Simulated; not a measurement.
**N_i (4-fold void) (−2) in a 54-atom cell of AlN (F-43m)**

Wanted: the geometry of N_i (4-fold void) at charge −2 in AlN (F-43m), and the states that it brings. We take a cell of 54 host atoms with 1 N put in.

Calculated with an electronic-structure code; plane-wave PAW DFT, r2SCAN and PBEsol; relaxation and single points of a defect supercell at fixed charge in a uniform background.

**1. Set-up**

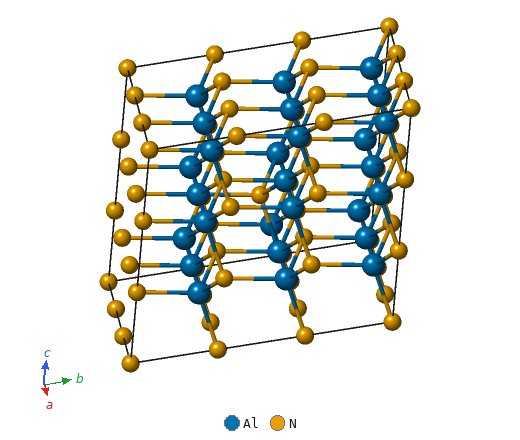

The starting structure, seen slightly off an axis (aluminium blue, nitrogen orange). Bonds to atoms that aren't drawn are left out. Some periodic images of atoms are drawn too.

The cell holds 55 atoms: 27 Al and 28 N. Its edges and angles: a = 9.269 Å, b = 9.269 Å, c = 9.269 Å, α = 60.0°, β = 60.0°, γ = 60.0°. It derives from AlN (space group F-43m). Nearest the centre at fractional (0.250, 0.917, 0.250): N55 at 0.00 Å, Al21 at 1.89 Å, Al19 at 1.89 Å, Al3 at 1.89 Å, Al33 at 1.89 Å, N20 at 2.18 Å, N4 at 2.18 Å, N2 at 2.18 Å. The cell carries charge −2.

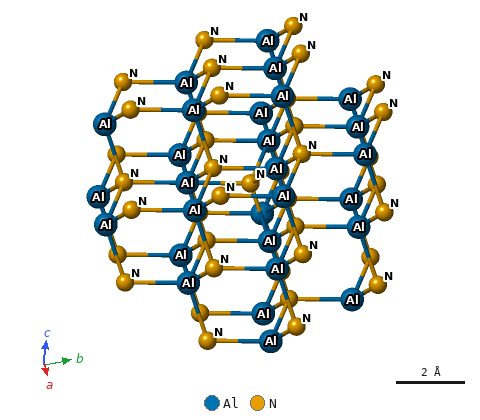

The atoms within 5 Å of the centre.

As a file:

```xyz
55
Lattice="0.0000 6.5542 6.5542 6.5542 0.0000 6.5542 6.5542 6.5542 0.0000" Properties=species:S:1:pos:R:3 pbc="T T T"
Al    0.0000    0.0000    0.0000
N     1.0924    1.0924    1.0924
Al    2.1847    2.1847    0.0000
N     3.2771    3.2771    1.0924
Al    4.3695    4.3695    0.0000
N     5.4618    5.4618    1.0924
Al    2.1847    0.0000    2.1847
N     3.2771    1.0924    3.2771
Al    4.3695    2.1847    2.1847
N     5.4618    3.2771    3.2771
Al    6.5542    4.3695    2.1847
N     7.6466    5.4618    3.2771
Al    4.3695    0.0000    4.3695
N     5.4618    1.0924    5.4618
Al    6.5542    2.1847    4.3695
N     7.6466    3.2771    5.4618
Al    8.7389    4.3695    4.3695
N     9.8313    5.4618    5.4618
Al    0.0000    2.1847    2.1847
N     1.0924    3.2771    3.2771
Al    2.1847    4.3695    2.1847
N     3.2771    5.4618    3.2771
Al    4.3695    6.5542    2.1847
N     5.4618    7.6466    3.2771
Al    2.1847    2.1847    4.3695
N     3.2771    3.2771    5.4618
Al    4.3695    4.3695    4.3695
N     5.4618    5.4618    5.4618
Al    6.5542    6.5542    4.3695
N     7.6466    7.6466    5.4618
Al    4.3695    2.1847    6.5542
N     5.4618    3.2771    7.6466
Al    6.5542    4.3695    6.5542
N     7.6466    5.4618    7.6466
Al    8.7389    6.5542    6.5542
N     9.8313    7.6466    7.6466
Al    0.0000    4.3695    4.3695
N     1.0924    5.4618    5.4618
Al    2.1847    6.5542    4.3695
N     3.2771    7.6466    5.4618
Al    4.3695    8.7389    4.3695
N     5.4618    9.8313    5.4618
Al    2.1847    4.3695    6.5542
N     3.2771    5.4618    7.6466
Al    4.3695    6.5542    6.5542
N     5.4618    7.6466    7.6466
Al    6.5542    8.7389    6.5542
N     7.6466    9.8313    7.6466
Al    4.3695    4.3695    8.7389
N     5.4618    5.4618    9.8313
Al    6.5542    6.5542    8.7389
N     7.6466    7.6466    9.8313
Al    8.7389    8.7389    8.7389
N     9.8313    9.8313    9.8313
N     7.6466    3.2771    7.6466
```

The host's dielectric constants go in as inputs: 4.64 for the electrons alone, 8.51 with the ions, computed on the host (DFPT, PBEsol, on the r2SCAN cell), and a cell off the functional's own equilibrium shifts the ionic part.

The cell's shortest repeat is 9.3 Å.

The run is spin-polarised, with the moment locked to 1 μB.

**2. Relaxation, r2SCAN**

Random displacements of about 0.05 Å break the site symmetry at the start, so that the relaxation can reach a distorted minimum if there is one. Forces are taken at one point at (¼, ¼, ¼). The cell holds 2 electrons more than the neutral one, with a uniform background that keeps it neutral on the whole. The electron count is odd, so at least one spin is unpaired; this run locks the moment at 1 μB.

Contents of qm2_M1.relax/input.yaml:

```yaml
crystal:
  lattice:
    - [0.0, 2.18472995, 2.18472995]
    - [2.18472995, 0.0, 2.18472995]
    - [2.18472995, 2.18472995, 0.0]
  atoms:
    - { symbol: Al, position: [0.0, 0.0, 0.0] }
    - { symbol: "N", position: [0.25, 0.25, 0.25] }
  supercell: [3, 3, 3]
  defects: [{ interstitial: { symbol: "N", position: [0.25, 0.916667, 0.25] } }]
total_charge: -2
basis:
  ecutwfc: 500
  xc_grid: 2
hamiltonian:
  xc: r2scan
  pseudopotentials: { kind: paw, paw: { folder: soft_1 } }
kpoints:
  mp_grid: { grid: [1, 1, 1], shift: [0.25, 0.25, 0.25] }
magnetization:
  spin_polarized: true
  initial_magnetization: 1
  spin_locking: { lock_magnetization: hard }
scf:
  occupations: { method: fixed }
  max_iter: 100
output:
  forces: true
  charged_corrections: { epsilon: 4.64, static_epsilon: 8.51 }
relax:
  f_tol: 0.02
  max_steps: 80
  random_displacement: { amplitude: 0.05, seed: 5403 }
checkpoint:
  write: "../qm2_M1.relax.run"
  compress: false
  write_wavefunctions: true
  write_every: 100000
```

Launch:

```bash
dft run input.yaml --threads 4 --pin off --max-ram 7536MiB --backend cpu --events-out ev --progress --plain --runs-dir out
```

Numbers of over 12 decimals in the logs are rounded to 6 here.

What it wrote:

```text
[... repeated set-up lines and file paths are left out, and long positions are rounded to six places ...]
Warning: This run holds its total moment fixed (magnetization.spin_locking.lock_magnetization: hard) and mixes its density by anderson or broyden (scf.mixing.algorithm, typed or taken by auto). [...]
Engine: dft, x86_64-unknown-linux-gnu
Pseudopotentials: kind: paw
Pseudopotential: Al, paw, valence charge 3, recommended cutoff 500 eV (meta_gga), soft_1/Al.paw
Pseudopotential: N, paw, valence charge 5, recommended cutoff 500 eV (meta_gga), soft_1/N.paw
Functional definition: r2SCAN
  parameter k0 = 0.174
  parameter k1 = 0.065
  parameter a1 = 4.9479
  exchange = r2scan_x(k0 = k0, k1 = k1, a1 = a1)
  correlation = r2scan_c
Crystal: 55 atoms, lattice volume = 563.102 Å³
Basis set: ecut = 500 eV, 14331 PW (Γ), exchange–correlation on 144×144×144 points (8 copies of the dense FFT grid, shifted against one another)
Bands: 167, of which v1, the nominal top of the filled ones, is band 112 counted from 1 (111 counted from 0)
Symmetry: 1 space group operations
k-points: 1
Non-local potential: Al, projectors of the file, l = 0: 2, l = 1: 2, l = 2: 1
Non-local potential: N, projectors of the file, l = 0: 2, l = 1: 2, l = 2: 1
PAW form: soft (Blöchl's): semilocal exchange-correlation on the pseudo side does not see the compensation charge
PAW frozen core: Al, regenerated for the run's functional (the file was generated under x = pbe(κ = 0.804, μ = 0.219515), c = pbe(β = 0.066725))
PAW frozen core: N, regenerated for the run's functional (the file was generated under x = pbe(κ = 0.804, μ = 0.219515), c = pbe(β = 0.066725))
PAW one-centre angular grid: Al, 302 points (default); XC on 160 Gauss nodes
PAW one-centre angular grid: N, 302 points (default); XC on 160 Gauss nodes
Initial density: superposition of atomic densities (chi_scale 0.1, normalization cell, long waves kept (reshape's long-wave potential 0.16 eV rms))
Starting moments: Σ|m| = 1 μB on 55 of 55 sites
Initial wavefunctions: pseudopotential atomic-orbital guess
Functional: x = r2scan, c = r2scan; τ floored in thin density (d = 2e-4 eV/Å³)
SCF iter   1: F=—  HF=-25444.105921 eV  |F-HF|=—  |Δ(HF+E_count)|=         —  Δρ=6.61e-2 (↑6.61e-2 ↓6.47e-2)  dr2=1.20e2  dr2_τ=3.71e0  dr2_m=3.84e-1  M=1.000 μB ∫|m|=1.012 μB  β_m=1.20  ethr=3.10e-3  ⟨swp⟩=5.0  Hψ=1092  notcnv=0  defer=102
preconditioner: auto → Resta (q_TF=auto, 2.338 Å⁻¹)  ε∞=3.4  [insulator: Δε(μ)=0.091 eV  Ē_g=15.196 eV  n_scr=112 (ndim 8)  ℏωp=23.4 eV  f_vac=0.000  ε∞_Penn≈3.4]
spin=Collinear: Resta preconditioning applied to the charge; magnetization (m = ρ↑ − ρ↓) channel mixes plain (no charge-response kernel on spin).
SCF iter   2: F=—  HF=-25422.601115 eV  |F-HF|=—  |Δ(HF+E_count)|=    2.15e1  Δρ=3.46e-2 (↑3.43e-2 ↓3.46e-2)  dr2=3.29e1  dr2_τ=2.63e-1  dr2_m=7.69e-3  M=1.000 μB ∫|m|=1.126 μB  β_m=1.20  ethr=3.10e-3  ⟨swp⟩=3.0  Hψ=587  notcnv=0  defer=106  κ⁻¹=1.0e0(r=1)
SCF iter   3: F=—  HF=-25419.490772 eV  |F-HF|=—  |Δ(HF+E_count)|=    3.11e0  Δρ=1.78e-2 (↑1.78e-2 ↓1.77e-2)  dr2=4.53e0  dr2_τ=4.70e-2  dr2_m=5.47e-3  M=1.000 μB ∫|m|=1.188 μB  β_m=1.20  ethr=3.10e-3  ⟨swp⟩=3.0  Hψ=583  notcnv=0  defer=104  κ⁻¹=6.3e-2(r=2)
SCF iter   4: F=—  HF=-25419.912932 eV  |F-HF|=—  |Δ(HF+E_count)|=   4.22e-1  Δρ=1.19e-2 (↑1.18e-2 ↓1.19e-2)  dr2=1.72e0  dr2_τ=2.66e-2  dr2_m=7.42e-4  M=1.000 μB ∫|m|=1.194 μB  β_m=1.20  ethr=2.03e-3  ⟨swp⟩=2.5  Hψ=325  notcnv=0  defer=106  κ⁻¹=1.8e-2(r=3)
SCF iter   5: F=—  HF=-25420.048295 eV  |F-HF|=—  |Δ(HF+E_count)|=   1.35e-1  Δρ=5.51e-3 (↑5.51e-3 ↓5.46e-3)  dr2=3.44e-1  dr2_τ=6.32e-3  dr2_m=3.24e-4  M=1.000 μB ∫|m|=1.196 μB  β_m=1.20  ethr=7.72e-4  ⟨swp⟩=2.0  Hψ=355  notcnv=0  defer=106  κ⁻¹=3.7e-3(r=4)
SCF iter   6: F=—  HF=-25420.091675 eV  |F-HF|=—  |Δ(HF+E_count)|=   4.34e-2  Δρ=1.07e-3 (↑9.54e-4 ↓1.07e-3)  dr2=1.28e-2  dr2_τ=2.11e-4  dr2_m=9.82e-5  M=1.000 μB ∫|m|=1.199 μB  β_m=1.20  ethr=1.54e-4  ⟨swp⟩=3.0  Hψ=406  notcnv=0  defer=106  κ⁻¹=2.2e-4(r=5)
SCF iter   7: F=—  HF=-25420.095257 eV  |F-HF|=—  |Δ(HF+E_count)|=   3.58e-3  Δρ=8.16e-4 (↑7.06e-4 ↓8.16e-4)  dr2=6.20e-3  dr2_τ=8.86e-5  dr2_m=5.81e-5  M=1.000 μB ∫|m|=1.199 μB  β_m=1.20  ethr=5.73e-6  ⟨swp⟩=2.0  Hψ=405  notcnv=0  defer=107  κ⁻¹=1.7e-5(r=6)
SCF iter   8: F=—  HF=-25420.097424 eV  |F-HF|=—  |Δ(HF+E_count)|=   2.17e-3  Δρ=3.60e-4 (↑2.42e-4 ↓3.60e-4)  dr2=1.12e-3  dr2_τ=6.12e-6  dr2_m=2.84e-5  M=1.000 μB ∫|m|=1.200 μB  β_m=1.20  ethr=2.78e-6  ⟨swp⟩=2.0  Hψ=561  notcnv=0  defer=107  κ⁻¹=1.6e-6(r=7)
SCF iter   9: F=—  HF=-25420.097811 eV  |F-HF|=—  |Δ(HF+E_count)|=   3.87e-4  Δρ=2.73e-4 (↑1.73e-4 ↓2.73e-4)  dr2=5.94e-4  dr2_τ=2.67e-6  dr2_m=1.74e-5  M=1.000 μB ∫|m|=1.199 μB  β_m=1.20  ethr=5.03e-7  ⟨swp⟩=2.5  Hψ=458  notcnv=0  defer=107  κ⁻¹=9.0e-7(r=8)
SCF iter  10: F=—  HF=-25420.097961 eV  |F-HF|=—  |Δ(HF+E_count)|=   1.50e-4  Δρ=1.94e-4 (↑1.25e-4 ↓1.94e-4)  dr2=2.96e-4  dr2_τ=1.59e-6  dr2_m=8.73e-6  M=1.000 μB ∫|m|=1.199 μB  β_m=1.20  ethr=2.66e-7  ⟨swp⟩=2.5  Hψ=457  notcnv=0  defer=107  κ⁻¹=1.2e-6(r=8)
SCF iter  11: F=—  HF=-25420.098096 eV  |F-HF|=—  |Δ(HF+E_count)|=   1.35e-4  Δρ=9.39e-5 (↑6.66e-5 ↓9.39e-5)  dr2=8.98e-5  dr2_τ=3.98e-7  dr2_m=1.73e-6  M=1.000 μB ∫|m|=1.199 μB  β_m=1.20  ethr=1.33e-7  ⟨swp⟩=3.0  Hψ=460  notcnv=0  defer=107  κ⁻¹=4.1e-6(r=8)
SCF iter  12: F=—  HF=-25420.098132 eV  |F-HF|=—  |Δ(HF+E_count)|=   3.60e-5  Δρ=5.16e-5 (↑4.06e-5 ↓5.16e-5)  dr2=3.12e-5  dr2_τ=2.23e-7  dr2_m=3.93e-7  M=1.000 μB ∫|m|=1.200 μB  β_m=1.20  ethr=4.03e-8  ⟨swp⟩=3.0  Hψ=460  notcnv=0  defer=107  κ⁻¹=8.4e-6(r=8)
SCF iter  13: F=-25420.098139 eV  HF=-25420.098139 eV  |F-HF|=7.98e-9  |Δ(HF+E_count)|=   7.61e-6  Δρ=1.86e-5 (↑1.66e-5 ↓1.86e-5)  dr2=3.31e-6  dr2_τ=7.07e-8  dr2_m=7.02e-8  M=1.000 μB ∫|m|=1.200 μB  ethr=4.48e-9  ⟨swp⟩=2.0  Hψ=960  notcnv=0
SCF 1 converged in 13 iterations: F = -25420.098139 eV  dr2 = 3.31e-6
  greatest PAW one-centre occupation: 0.861 electrons in one spin orbital (limit 2), on the N atom at site 54 (counted from 0), in its partial waves of l = 0
relax step   1: F+E_penalty+E_count = -25420.09813920 eV  Δ(F+E_penalty+E_count) = +0.000e0 eV  max|allowed force component| = 5.604e0 eV/Å  Δτ_max = 0.0000 Å  (13 SCF iters, dr2 threshold 1.00e-5 eV, accepted)
[... the SCF cycles and remarks between the steps are left out from here to the last step ...]
relax step   2: F+E_penalty+E_count = -25423.83553548 eV  Δ(F+E_penalty+E_count) = -3.737e0 eV  max|allowed force component| = 3.408e0 eV/Å  Δτ_max = 0.1423 Å  (8 SCF iters, dr2 threshold 1.00e-4 eV, accepted)
[...]
relax step   6: F+E_penalty+E_count = -25425.26147228 eV  Δ(F+E_penalty+E_count) = -5.757e-4 eV  max|allowed force component| = 7.637e-2 eV/Å  Δτ_max = 0.0154 Å  (8 SCF iters, dr2 threshold 4.77e-7 eV, accepted)
relax step   7: F+E_penalty+E_count = -25425.03922317 eV  Δ(F+E_penalty+E_count) = +2.222e-1 eV  max|allowed force component| = 7.073e-1 eV/Å  Δτ_max = 0.0715 Å  (9 SCF iters, dr2 threshold 8.02e-7 eV, rejected (line search))
relax step   8: F+E_penalty+E_count = -25425.26362087 eV  Δ(F+E_penalty+E_count) = -2.149e-3 eV  max|allowed force component| = 3.009e-2 eV/Å  Δτ_max = 0.0063 Å  (10 SCF iters, accepted)
SCF iter   1: F=—  HF=-25425.263929 eV  |F-HF|=—  |Δ(HF+E_count)|=         —  Δρ=6.30e-5 (↑5.73e-5 ↓6.30e-5)  dr2=7.20e-5  dr2_τ=4.31e-5  dr2_m=3.53e-6  M=1.000 μB ∫|m|=1.157 μB  β_m=1.20  ethr=1.72e-7  ⟨swp⟩=4.0  Hψ=663  notcnv=0  defer=107
SCF iter   2: F=—  HF=-25425.263697 eV  |F-HF|=—  |Δ(HF+E_count)|=   2.32e-4  Δρ=3.86e-5 (↑3.74e-5 ↓3.86e-5)  dr2=3.37e-5  dr2_τ=1.31e-7  dr2_m=4.94e-8  M=1.000 μB ∫|m|=1.157 μB  β_m=1.20  ethr=3.23e-8  ⟨swp⟩=2.0  Hψ=570  notcnv=0  defer=102  κ⁻¹=1.0e0(r=1)
SCF iter   3: F=—  HF=-25425.263691 eV  |F-HF|=—  |Δ(HF+E_count)|=   5.85e-6  Δρ=2.03e-5 (↑2.03e-5 ↓2.02e-5)  dr2=9.11e-6  dr2_τ=4.40e-8  dr2_m=1.03e-8  M=1.000 μB ∫|m|=1.157 μB  β_m=1.20  ethr=1.51e-8  ⟨swp⟩=3.0  Hψ=413  notcnv=0  defer=102  κ⁻¹=1.4e-1(r=2)
SCF iter   4: F=—  HF=-25425.263690 eV  |F-HF|=—  |Δ(HF+E_count)|=   1.34e-6  Δρ=7.77e-6 (↑7.77e-6 ↓7.26e-6)  dr2=1.22e-6  dr2_τ=9.48e-9  dr2_m=5.32e-9  M=1.000 μB ∫|m|=1.157 μB  β_m=1.20  ethr=4.09e-9  ⟨swp⟩=2.0  Hψ=399  notcnv=0  defer=102  κ⁻¹=7.7e-3(r=3)
SCF iter   5: F=—  HF=-25425.263690 eV  |F-HF|=—  |Δ(HF+E_count)|=   8.89e-9  Δρ=3.24e-6 (↑3.18e-6 ↓3.24e-6)  dr2=2.06e-7  dr2_τ=1.46e-9  dr2_m=2.72e-9  M=1.000 μB ∫|m|=1.157 μB  β_m=1.20  ethr=5.46e-10  ⟨swp⟩=2.0  Hψ=401  notcnv=0  defer=102  κ⁻¹=1.4e-3(r=4)
SCF iter   6: F=-25425.263690 eV  HF=-25425.263690 eV  |F-HF|=1.95e-9  |Δ(HF+E_count)|=   2.29e-8  Δρ=1.86e-6 (↑1.85e-6 ↓1.86e-6)  dr2=6.64e-8  dr2_τ=5.07e-10  dr2_m=5.91e-10  M=1.000 μB ∫|m|=1.157 μB  ethr=4.48e-11  ⟨swp⟩=3.0  Hψ=759  notcnv=0
SCF 9 converged in 6 iterations: F = -25425.263690 eV  dr2 = 6.64e-8
relax step   9: F+E_penalty+E_count = -25425.26368961 eV  Δ(F+E_penalty+E_count) = -6.875e-5 eV  max|allowed force component| = 9.955e-3 eV/Å  Δτ_max = 0.0011 Å  (6 SCF iters, accepted)
NSCF: frozen V_eff on 1 k-points
the band table was solved once a step of the walk had ended and its energy, with any forces and stress, was formed, with the checks that follow a solve (1965 applications of the Hamiltonian). They found nothing against the state; [...]
iter 1 solved again at ethr=2.98e-11 eV; its pass at ethr=3.10e-3 eV (dr2=6.64e-8 eV) is discarded
SCF iter   1: F=—  HF=-25425.263690 eV  |F-HF|=—  |Δ(HF+E_count)|=         —  Δρ=1.86e-6 (↑1.85e-6 ↓1.86e-6)  dr2=6.64e-8  dr2_τ=5.07e-10  dr2_m=5.92e-10  M=1.000 μB ∫|m|=1.157 μB  β_m=1.20  ethr=2.98e-11  ⟨swp⟩=1.0  Hψ=934  notcnv=0
SCF iter   2: F=-25425.263690 eV  HF=-25425.263690 eV  |F-HF|=8.04e-10  |Δ(HF+E_count)|=   5.05e-9  Δρ=1.34e-6 (↑1.34e-6 ↓1.32e-6)  dr2=3.61e-8  dr2_τ=2.21e-10  dr2_m=2.40e-11  M=1.000 μB ∫|m|=1.157 μB  ethr=2.98e-11  ⟨swp⟩=2.0  Hψ=565  notcnv=0
SCF 10 converged in 2 iterations: F = -25425.263690 eV  dr2 = 3.61e-8
NSCF: frozen V_eff on 1 k-points
the band table was solved once a step of the walk had ended and its energy, with any forces and stress, was formed, with the checks that follow a solve (1283 applications of the Hamiltonian). They found nothing against the state; [...]
SCF converged after 2 iterations
Stability not checked: this state was not tested for a lower state beside it, because the mixer in use, unlike msr1, does not test its closes by its own steps (another_mixer; see scf.mixing.algorithm and scf.lower_state_search)
Magnetization: 1.0000 μB (112.0000 up, 111.0000 down)
Absolute magnetization: 1.1602 μB (∫|ρ↑−ρ↓|, with the PAW one-centre terms)
Spin contamination: 0.0057 ħ² per cell (⟨S²⟩ above its minimum at these occupations)
Per-site moments (μB) at R_I (Å): [(6.712250656454164e-5, 0.742486), (-0.00133849, 0.739801), (0.00234379, 0.744747), [... 52 left out ...]
Free energy (F): -25425.263690 eV
Harris-Foulkes:  -25425.263690 eV  (|F-HF|=8.04e-10)
Internal energy: -25425.263690 eV  (E = F + TS)
E sigma→0 (E₀):  -25425.263690 eV
Fermi energy:    8.661839 (↑ 8.609278, ↓ 8.661839) eV
--- Per-component energies (eV) ---
  E_band       = 367.357442
  E_kinetic    = 4449.706747
  E_local      = -5916.889378  (includes V_loc(G=0)·N_el)
  E_nonlocal   = 1219.894450
  E_hartree    = 2215.776480
  E_xc         = -2684.117802
  E_vxc        = -3301.079544  (∫ρ·V_xc dr)
  E_paw        = -16470.281294  (= ΣΔE_a)
  E_vpaw       = -691.985982  (= ΣTr[D̂ρ^β])
  E_aug_tail   = -0.000059  (compensation charges beyond the density's cutoff)
  E_vtau       = 176.158257  (kinetic-family band-sum trace: ∫τ·v_τ [+ j·A + Jᵃ·Aᵃ] dr)
  E_ewald      = -8236.902101
  E_core_change = -2.450733  (= ΣΔE_core)
  E_smearing   = -0.000000  (= −TS)
  E_closure    = 0.000000  (closes the sum)
  E_deformation_potential = -34.785136  (in the stress; not in F)
  Σ components = -25425.263690   (vs F -25425.263690, Δ=0.00e0)
--- Forces (eV/Å), atoms counted from 1 ---
  atom   1  Al     0.00028211    -0.00317121    -0.00066911
  atom   2  N      0.00270655     0.00137296     0.00013071
  atom   3  Al     0.00430254     0.00400982     0.00275967
  atom   4  N     -0.01003663     0.00145978     0.00071598
  [... 14 atoms left out ...]
  atom  19  Al     0.00309419    -0.00317323     0.00251131
  atom  20  N     -0.00010287     0.00046509    -0.00244075
  atom  21  Al     0.00525232    -0.00212428    -0.00454665
  [... 10 atoms left out ...]
  atom  32  N     -0.00820912     0.00089842    -0.00041595
  atom  33  Al     0.00257179     0.00495108    -0.00159843
  atom  34  N      0.00307355    -0.00387113    -0.00078849
  [... 20 atoms left out ...]
  atom  55  N      0.00705574     0.00427942    -0.00086153
  max |Σ_I F_I| component: 7.91e-3 eV/Å
--- Charged-cell corrections in eV (Makov–Payne, q = -2.000 e, ε = 8.510) ---
  F (periodic)     = -25425.263690  (uncorrected; the corrections below are reported, never added to it)
  E_corr1          = +1.183667  (monopole, q²α_M/2εL)
  F Makov-Payne    = -25424.080023  (F + E_corr1; no measured alignment; for a localised charge, not one spread in a band: unchecked)
  no potential alignment in this run, which stands beside a crystal: run the host's input off dft write-host-input, and read the two finished runs by dft place-levels (neither reads a slab, a wire or a sheet, whose cell leaves a vacuum)
--- Band table (eV) ---
  k-point 0 ↑: bands = ["-9.0094", "-8.3156", "-7.9891", "-7.7552", [... 159 left out ...] "18.6998", "18.9028", "18.9234", "19.1832"]
  k-point 0 ↓: bands = ["-8.9307", "-8.1764", "-7.8075", "-7.7361", [... 159 left out ...] "18.7098", "18.9083", "18.9278", "19.2008"]
--- Relaxed structure (9 steps of the walk, 8 accepted, 0 SCFs on fresh bases) ---
  F+E_penalty+E_count = -25425.26368961 eV   max|allowed force component| = 9.955e-3 eV/Å
  atoms:
    - { symbol: Al, position: [-0.004868, 0.003349, -0.004195] }
    - { symbol: N, position: [0.065404, 0.102510, 0.063233] }
    - { symbol: Al, position: [0.011553, 0.007908, 0.321963] }
    - { symbol: N, position: [0.064918, 0.102330, 0.433477] }
    [... 14 atoms left out ...]
    - { symbol: Al, position: [0.323870, -0.009635, 0.010251] }
    - { symbol: N, position: [0.422980, 0.089498, 0.075306] }
    - { symbol: Al, position: [0.323908, -0.009617, 0.338742] }
    [... 10 atoms left out ...]
    - { symbol: N, position: [0.435953, 0.731964, 0.063288] }
    - { symbol: Al, position: [0.341370, 0.678124, 0.321952] }
    - { symbol: N, position: [0.435795, 0.731466, 0.433424] }
    [... 20 atoms left out ...]
    - { symbol: N, position: [0.249762, 0.916341, 0.249118] }
```

Wall time 2.3 min (4 threads of Intel Xeon Platinum 8259CL at 2.50GHz (Skylake/Cascade Lake), shared host); peak memory 1.9 GiB.

(Part 1 of 2 ends here.)

[Logs are printed without paths, hosts, clocks, repeated set-up lines and the standing remarks that a program may print on its own settings, such as how far it seeks lower states.]

[Hosts, paths, dates, database ids (printed as entryN), source tags and the programs' standing remarks are cut or masked in the printed files.]

[A defect's name tells the site on which it was built; relaxed atoms can leave that site.]

[For some hosts the program warned that the k-mesh of the response run may be too coarse for force constants and the static dielectric constant; such warnings are not shown here.]
